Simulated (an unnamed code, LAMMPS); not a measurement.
# Glassy B2O3 (65 atoms) in motion

Aim: follow glassy B2O3 (65 atoms) for a short time with forces from DFT, then look at structure and electrons in the last frame.

Program: the unnamed code. Level of theory: Kohn-Sham DFT, r2SCAN, PAW (set soft_2), plane waves. Results are calculated unless marked as measured.

**Experiments to compare with.** In-situ synchrotron X-ray diffraction of B2O3 glass under compression gave the average B-O distance from the total correlation function, which stays virtually unchanged from ambient pressure up to 5 GPa (“Nature of Structural Transformations in the B2O3 Glass under High   Pressure”, 2008, arxiv:0805.1828): nearest B–O distance 1.35 Å.

**1. The starting structure**

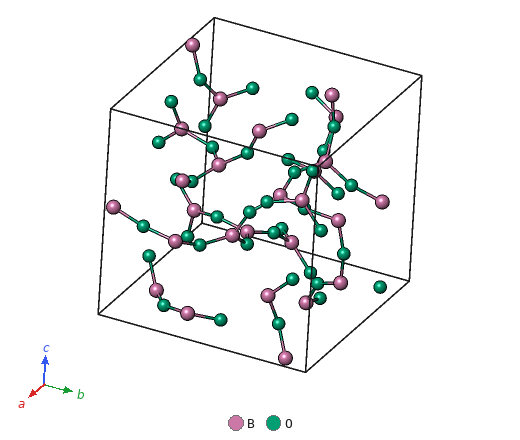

The starting structure, seen from a free direction (boron pink, oxygen teal). Bonds to atoms that aren't drawn are left out.

The cell holds 65 atoms: 26 B and 39 O. Cell: a = 9.149 Å, b = 9.149 Å, c = 9.149 Å, α = 90.0°, β = 90.0°, γ = 90.0°. 65 atoms (26 B, 39 O) placed at random at 1.93 g/cm³, melted at 3000 K for 20 ps at fixed volume with the Buckingham and Coulomb pair potential of Guillot and Sator (Geochim. Cosmochim. Acta 71, 1249 (2007)) with the boron terms of Wang et al. (J. Non-Cryst. Solids 498, 294 (2018)). Quenched from 3000 K to 300 K at 100 K/ps and fixed volume, held 10 ps at zero pressure.

What the set-up can't give: The quench rate of 100 K/ps is many orders above laboratory rates, so the cell is likely richer in defects and strain than a real sample. The network of bonds at the start is that of the classical potential that made the cell. Sampling is at Γ alone, for a cell whose shortest periodic width is 9 Å.

**2. The classical run that made the cell**

A classical potential supplies the starting structure, since it reaches far longer times than DFT.

This step: classical MD, Buckingham and Coulomb pair potential of Guillot and Sator (Geochim. Cosmochim. Acta 71, 1249 (2007)) with the boron terms of Wang et al. (J. Non-Cryst. Solids 498, 294 (2018)) (LAMMPS 22 Jul 2025 - Update 4).

Input file in.lmp:

```
# melt-quench of B26O39
units metal
atom_style charge
boundary p p p
region box block 0 9.1936 0 9.1936 0 9.1936
create_box 2 box
mass 1 10.8100   # B
mass 2 15.9990   # O
create_atoms 1 random 26 655784 NULL overlap 1.5 maxtry 2000
create_atoms 2 random 39 655791 NULL overlap 1.5 maxtry 2000
pair_style buck/coul/long 9.0
pair_coeff * * 0.0 1.0 0.0
pair_coeff 1 2 206941.81 0.124 35.0018   # B-O
pair_coeff 2 2 9022.79 0.265 85.0921   # O-O
pair_coeff 1 1 484.40 0.35 0.0   # B-B
set type 1 charge 1.4175
set type 2 charge -0.945
kspace_style pppm 1.0e-4
neigh_modify delay 0 every 1 check yes
thermo_style custom step time temp pe press density
thermo_modify norm yes
timestep 0.001
thermo 100
min_style cg
minimize 1e-4 1e-4 200 2000
reset_timestep 0
velocity all create 3000 655785 mom yes dist gaussian
fix lim all nve/limit 0.05
fix lan all langevin 3000 3000 0.1 655786 zero yes
thermo 500
run 1000 post no
unfix lim
unfix lan
thermo 3333
fix md all nvt temp 3000 3000 0.1
run 20000 post no
unfix md
thermo 2700
fix md all nvt temp 3000 300 0.1
run 27000 post no
unfix md
thermo 3333
fix md all npt temp 300 300 0.1 iso 0 0 1
run 10000 post no
unfix md
write_dump all custom glass.dump id type xs ys zs modify sort id
```

Started as:

```sh
> lmp -in in.lmp -log none -nocite
```

Numbers of over 12 decimals in the logs are rounded to 6 here.

Output:

```text
LAMMPS (22 Jul 2025 - Update 4)
Created orthogonal box = (0 0 0) to (9.1936 9.1936 9.1936)
Created 26 atoms
Created 39 atoms
PPPM initialization ...
  G vector (1/distance) = 0.33020951
  grid = 8 8 8
  estimated relative force accuracy = 5.3311303e-05
   Step          Time           Temp          PotEng         Press         Density
         0   0              0             -0.0097252559   942761.56      1.9339752
        82   0.082          0             -11.557549     -28824.141      1.9339752
Minimization stats:
  Stopping criterion = energy tolerance
  Energy initial, next-to-last, final =
    -0.00972525594587261  -11.5567771351613  -11.5575485224195
  Force two-norm initial, final = 289.92826 2.3021242
  Iterations, force evaluations = 82 127
   Step          Time           Temp          PotEng         Press         Density
         0   0              3000          -11.557549      5289.506       1.9339752
       500   0.5            2932.1895     -11.403842      6348.8406      1.9339752
      1000   1              2410.8943     -11.4626        40214.103      1.9339752
   Step          Time           Temp          PotEng         Press         Density
      1000   1              2410.8943     -11.4626        40214.103      1.9339752
      3333   3.333          2989.1199     -11.408152     -27695.381      1.9339752
      6666   6.666          2992.0157     -11.482923     -45347.253      1.9339752
      9999   9.999          3755.2396     -11.480062      63019.066      1.9339752
     13332   13.332         2767.9133     -11.451194      32865.813      1.9339752
     16665   16.665         2421.8506     -11.508612      698.07283      1.9339752
     19998   19.998         2466.1643     -11.426088      32982.946      1.9339752
[... 1 line left out ...]
   Step          Time           Temp          PotEng         Press         Density
[... 12 lines left out ...]
   Step          Time           Temp          PotEng         Press         Density
[... 1 line left out ...]
     49995   49.995         343.50921     -11.857833      14702.16       1.9959245
     53328   53.328         321.80613     -11.857971      4744.9042      1.9904195
     56661   56.661         283.29176     -11.849834     -9915.2362      1.9610837
     58000   58             307.48623     -11.864384     -20293.804      1.9624506
```

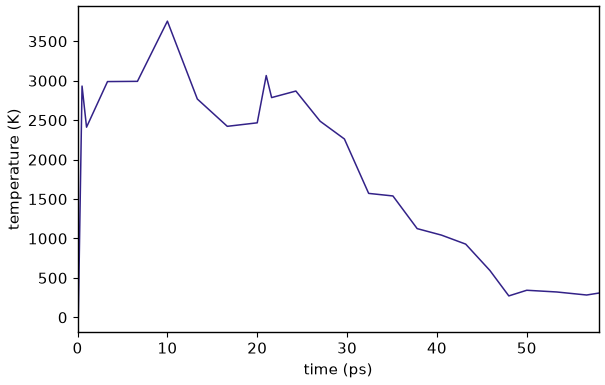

Temperature, plotted against time.

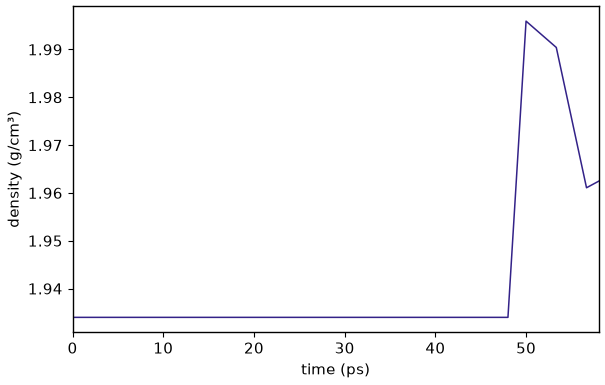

Density against time.

**3. Single point at the start**

The forces at the start show how far the geometry lies from a minimum of this functional.

Input file input.yaml:

```yaml
crystal:
  lattice:
    - [9.14892, 0.0, 0.0]
    - [0.0, 9.14892, 0.0]
    - [0.0, 0.0, 9.14892]
  atoms:
    - { symbol: B, position: [0.72575, 0.14136, 0.03498] }
    - { symbol: B, position: [0.61017, 0.64752, 0.58818] }
    - { symbol: B, position: [0.63232, 0.96921, 0.26356] }
    - { symbol: B, position: [0.62932, 0.9393, 0.55709] }
    - { symbol: B, position: [0.16337, 0.50745, 0.12177] }
    - { symbol: B, position: [0.33969, 0.72712, 0.65511] }
    - { symbol: B, position: [0.07325, 0.55224, 0.44061] }
    - { symbol: B, position: [0.90446, 0.37931, 0.06938] }
    - { symbol: B, position: [0.27954, 0.71042, 0.94733] }
    - { symbol: B, position: [0.91892, 0.30736, 0.406] }
    - { symbol: B, position: [0.25165, 0.02155, 0.98401] }
    - { symbol: B, position: [0.54375, 0.77025, 0.0713] }
    - { symbol: B, position: [0.97296, 0.78714, 0.3016] }
    - { symbol: B, position: [0.41367, 0.41027, 0.25687] }
    - { symbol: B, position: [0.9855, 0.89366, 0.03297] }
    - { symbol: B, position: [0.90818, 0.89137, 0.76529] }
    - { symbol: B, position: [0.7235, 0.58288, 0.93319] }
    - { symbol: B, position: [0.67227, 0.46165, 0.36936] }
    - { symbol: B, position: [0.94512, 0.01642, 0.50189] }
    - { symbol: B, position: [0.27972, 0.97928, 0.50336] }
    - { symbol: B, position: [0.1901, 0.14007, 0.7281] }
    - { symbol: B, position: [0.59, 0.15121, 0.7631] }
    - { symbol: B, position: [0.70492, 0.39166, 0.70599] }
    - { symbol: B, position: [0.04397, 0.62619, 0.7118] }
    - { symbol: B, position: [0.97822, 0.3506, 0.73841] }
    - { symbol: B, position: [0.34564, 0.12069, 0.24973] }
    - { symbol: O, position: [0.96575, 0.89567, 0.40839] }
    - { symbol: O, position: [0.93588, 0.82827, 0.16008] }
    - { symbol: O, position: [0.2757, 0.72702, 0.79646] }
    - { symbol: O, position: [0.03239, 0.40606, 0.43856] }
    - { symbol: O, position: [0.64341, 0.69641, 0.98659] }
    - { symbol: O, position: [0.40549, 0.25905, 0.28308] }
    - { symbol: O, position: [0.04988, 0.40272, 0.10912] }
    - { symbol: O, position: [0.7885, 0.36371, 0.34601] }
    - { symbol: O, position: [0.13439, 0.92606, 0.01021] }
    - { symbol: O, position: [0.31692, 0.01587, 0.35831] }
    - { symbol: O, position: [0.58467, 0.30022, 0.7135] }
    - { symbol: O, position: [0.9636, 0.75091, 0.74301] }
    - { symbol: O, position: [0.31849, 0.84625, 0.56386] }
    - { symbol: O, position: [0.81414, 0.49635, 0.03051] }
    - { symbol: O, position: [0.6459, 0.98211, 0.4144] }
    - { symbol: O, position: [0.27052, 0.07708, 0.83992] }
    - { symbol: O, position: [0.28541, 0.47693, 0.2147] }
    - { symbol: O, position: [0.9159, 0.99367, 0.65061] }
    - { symbol: O, position: [0.58444, 0.83826, 0.20183] }
    - { symbol: O, position: [0.69433, 0.51896, 0.79554] }
    - { symbol: O, position: [0.01755, 0.64528, 0.33368] }
    - { symbol: O, position: [0.67518, 0.53807, 0.50523] }
    - { symbol: O, position: [0.11452, 0.61059, 0.57458] }
    - { symbol: O, position: [0.9278, 0.15565, 0.44032] }
    - { symbol: O, position: [0.39824, 0.76724, 0.02775] }
    - { symbol: O, position: [0.84248, 0.33226, 0.67031] }
    - { symbol: O, position: [0.32221, 0.08618, 0.10154] }
    - { symbol: O, position: [0.63915, 0.11762, 0.90803] }
    - { symbol: O, position: [0.1833, 0.61435, 0.01371] }
    - { symbol: O, position: [0.46319, 0.64015, 0.63343] }
    - { symbol: O, position: [0.01947, 0.49376, 0.78287] }
    - { symbol: O, position: [0.8413, 0.23529, 0.03965] }
    - { symbol: O, position: [0.89388, 0.92605, 0.91266] }
    - { symbol: O, position: [0.20613, 0.08256, 0.58653] }
    - { symbol: O, position: [0.08031, 0.23899, 0.75867] }
    - { symbol: O, position: [0.55092, 0.47718, 0.27749] }
    - { symbol: O, position: [0.66804, 0.79282, 0.59117] }
    - { symbol: O, position: [0.67939, 0.0754, 0.16306] }
    - { symbol: O, position: [0.57779, 0.041, 0.66074] }
kpoints:
  mp_grid: { grid: [1, 1, 1] }
hamiltonian:
  xc: r2scan
scf:
  occupations: { method: fixed }
output:
  forces: true
```

Started as:

```sh
> dft run input.yaml --threads 4 --pin off --max-ram 8192MiB --backend cpu --events-out ev --progress --plain --runs-dir out
```

Output:

```text
Engine: dft, x86_64-unknown-linux-gnu
Pseudopotentials: kind: paw
Pseudopotential: B, paw, valence charge 3, recommended cutoff 500 eV (meta_gga), B.paw
Pseudopotential: O, paw, valence charge 6, recommended cutoff 500 eV (meta_gga), O.paw
Functional definition: r2SCAN
  parameter k0 = 0.174
  parameter k1 = 0.065
  parameter a1 = 4.9479
  exchange = r2scan_x(k0 = k0, k1 = k1, a1 = a1)
  correlation = r2scan_c
Crystal: 65 atoms, lattice volume = 765.790 Å³
Basis set: ecut = 500 eV, 19549 PW (Γ), exchange–correlation on 288×288×288 points (64 copies of the dense FFT grid, shifted against one another)
Bands: 221, of which v1, the nominal top of the filled ones, is band 156 counted from 1 (155 counted from 0)
Symmetry: 1 space group operations
Space group: P1 (ITA 1), of the structure as read, at distance tolerance 9.1e-5 Å
k-points: 1
Non-local potential: B, projectors of the file, l = 0: 2, l = 1: 2, l = 2: 1
Non-local potential: O, projectors of the file, l = 0: 2, l = 1: 2, l = 2: 1
PAW form: soft (Blöchl's): semilocal exchange-correlation on the pseudo side does not see the compensation charge
PAW frozen core: B, regenerated for the run's functional (the file was generated under x = pbe(κ = 0.804, μ = 0.219515), c = pbe(β = 0.066725))
PAW frozen core: O, regenerated for the run's functional (the file was generated under x = pbe(κ = 0.804, μ = 0.219515), c = pbe(β = 0.066725))
PAW one-centre angular grid: B, 302 points (default); XC on 160 Gauss nodes
PAW one-centre angular grid: O, 302 points (default); XC on 160 Gauss nodes
Initial density: superposition of atomic densities (neutral atoms: chi_scale 0, normalization atom), corrected by the library's trained network
Initial wavefunctions: pseudopotential atomic-orbital guess
Functional: x = r2scan, c = r2scan; τ floored in thin density (d = 2e-4 eV/Å³)
SCF iter   1: F=—  HF=-26293.284954 eV  |F-HF|=—  |Δ(HF+E_count)|=         —  Δρ=9.23e-3  dr2=5.74e-1  dr2_τ=6.68e0  ethr=1.77e-3  ⟨swp⟩=6.0  Hψ=717  notcnv=0  defer=60
preconditioner: auto → Resta (q_TF=auto, 2.349 Å⁻¹)  ε∞=2.7  [insulator: Δε(μ)=5.701 eV  Ē_g=17.956 eV  n_scr=170 (ndim 8)  ℏωp=23.7 eV  f_vac=0.190  ε∞_Penn≈2.7]
SCF iter   2: F=—  HF=-26295.295154 eV  |F-HF|=—  |Δ(HF+E_count)|=    2.01e0  Δρ=5.21e-3  dr2=1.27e-1  dr2_τ=1.26e-2  ethr=1.84e-4  ⟨swp⟩=3.0  Hψ=391  notcnv=0  defer=63
SCF iter   3: F=—  HF=-26295.283379 eV  |F-HF|=—  |Δ(HF+E_count)|=   1.18e-2  Δρ=1.16e-3  dr2=8.70e-3  dr2_τ=1.78e-3  ethr=4.06e-5  ⟨swp⟩=3.0  Hψ=269  notcnv=0  defer=42
automatic band count: iteration 3 solves 200 bands in place of 221: the levels show a gap, and the empty bands left out lie too high to hold charge; the band table lists the bands solved (type scf.n_extra_bands for more)
SCF iter   4: F=—  HF=-26295.284337 eV  |F-HF|=—  |Δ(HF+E_count)|=   9.58e-4  Δρ=2.79e-4  dr2=3.91e-4  dr2_τ=6.55e-5  ethr=2.79e-6  ⟨swp⟩=3.0  Hψ=320  notcnv=0  defer=42
SCF iter   5: F=—  HF=-26295.284532 eV  |F-HF|=—  |Δ(HF+E_count)|=   1.95e-4  Δρ=1.28e-4  dr2=1.12e-4  dr2_τ=1.31e-5  ethr=1.25e-7  ⟨swp⟩=2.0  Hψ=317  notcnv=0  defer=42
SCF iter   6: F=—  HF=-26295.284604 eV  |F-HF|=—  |Δ(HF+E_count)|=   7.20e-5  Δρ=3.62e-5  dr2=1.17e-5  dr2_τ=9.00e-7  ethr=3.59e-8  ⟨swp⟩=2.0  Hψ=317  notcnv=0  defer=42
SCF iter   7: F=—  HF=-26295.285768 eV  |F-HF|=—  |Δ(HF+E_count)|=   1.16e-3  Δρ=1.74e-5  dr2=1.98e-6  dr2_τ=1.49e-7  ethr=3.74e-9  ⟨swp⟩=2.0  Hψ=356  notcnv=0  defer=42
SCF iter   8: F=—  HF=-26295.285769 eV  |F-HF|=—  |Δ(HF+E_count)|=   9.81e-7  Δρ=7.70e-6  dr2=3.97e-7  dr2_τ=2.90e-8  ethr=6.35e-10  ⟨swp⟩=2.0  Hψ=316  notcnv=0  defer=42
SCF iter   9: F=-26295.285769 eV  HF=-26295.285769 eV  |F-HF|=5.24e-8  |Δ(HF+E_count)|=   1.55e-7  Δρ=1.35e-6  dr2=1.75e-8  dr2_τ=1.30e-9  ethr=3.21e-11  ⟨swp⟩=4.0  Hψ=633  notcnv=0
SCF 1 converged in 9 iterations: F = -26295.285769 eV  dr2 = 1.75e-8
  greatest PAW one-centre occupation: 0.868 electrons in one spin orbital (limit 2), on the O atom at site 51 (counted from 0), in its partial waves of l = 0
SCF converged after 9 iterations
Free energy (F): -26295.285769 eV
Harris-Foulkes:  -26295.285769 eV  (|F-HF|=5.24e-8)
Internal energy: -26295.285769 eV  (E = F + TS)
E sigma→0 (E₀):  -26295.285769 eV
Fermi energy:    0.707778 eV
--- Per-component energies (eV) ---
  E_band       = -2251.065440
  E_kinetic    = 8091.877780
  E_local      = -22836.163765  (includes V_loc(G=0)·N_el)
  E_nonlocal   = 2141.010047
  E_hartree    = 8350.902288
  E_xc         = -3611.689267
  E_vxc        = -5122.334974  (∫ρ·V_xc dr)
  E_paw        = -8354.650301  (= ΣΔE_a)
  E_vpaw       = -1558.666201  (= ΣTr[D̂ρ^β])
  E_aug_tail   = 0.041744  (compensation charges beyond the density's cutoff)
  E_vtau       = 331.363365  (kinetic-family band-sum trace: ∫τ·v_τ [+ j·A + Jᵃ·Aᵃ] dr)
  E_ewald      = -10074.889107
  E_core_change = -1.725189  (= ΣΔE_core)
  E_smearing   = -0.000000  (= −TS)
  E_closure    = 0.000000  (closes the sum)
  Σ components = -26295.285769   (vs F -26295.285769, Δ=0.00e0)
--- Forces (eV/Å), atoms counted from 1 ---
  atom   1  B     -1.66304537     0.14296528    -0.35018750
  atom   2  B     -2.17910715     2.77343337    -0.80834866
  atom   3  B      0.87662217    -0.61641097    -1.38610319
  atom   4  B     -0.40171180    -0.73090990     0.45053292
  atom   5  B      1.31664238    -0.83774985    -1.42273667
  atom   6  B      1.99867910     1.42716918     1.31266573
  atom   7  B     -3.03290127     0.27175978     1.66942745
  atom   8  B     -1.45074374     0.14536285    -1.88012935
  atom   9  B      1.94607512    -1.06874352     0.20033026
  atom  10  B     -0.28806079    -0.51872287     1.29637357
  atom  11  B     -1.60683919     1.75727544     0.31010844
  atom  12  B     -0.38064674    -0.03455929     0.19602187
  atom  13  B      0.67490818     1.45753653     0.75710790
  atom  14  B     -0.09954309    -1.69202336    -0.04049261
[...]
atom  64  O     -0.00967353    -0.33380228     1.17276043
  atom  65  O      0.23487238    -0.72457126    -0.21599514
  max |Σ_I F_I| component: 9.34e-5 eV/Å
```

Wall time 8.8 s (4 threads of Intel Xeon 6975P-C (Granite Rapids), shared host); peak memory 2.2 GiB; 33 s of CPU time.

Reading the cycles: dr2 is the Hartree energy of the density residual (eV), the measure of convergence; HF is the Harris–Foulkes estimate of the energy, which meets the free energy F at convergence.

The run gave:

```
free energy            : -26295.2858 eV
free energy per atom   : -404.5429 eV/atom
SCF cycles             : 9
r.m.s. force component : 0.8906 eV/Å
longest force          : 3.619 eV/Å
Fermi energy           : 0.7078 eV
```

The r.m.s. force component of 0.89 eV/Å sets the starting point.

Length of the force by element:

| element | coordination | atoms | mean length of the force (eV/Å) | spread | least | most |
| --- | --- | --- | --- | --- | --- | --- |
| B | all | 26 | 1.96 | 0.857 | 0.429 | 3.62 |
| O | all | 39 | 0.866 | 0.400 | 0.212 | 2.58 |

(Part 1 of 3 ends here.)

[Logs are printed without paths, hosts, clocks, repeated set-up lines and the standing remarks that a program may print on its own settings, such as how far it seeks lower states.]

[Hosts, paths, dates, database ids (printed as entryN), source tags and the programs' standing remarks are cut or masked in the printed files.]
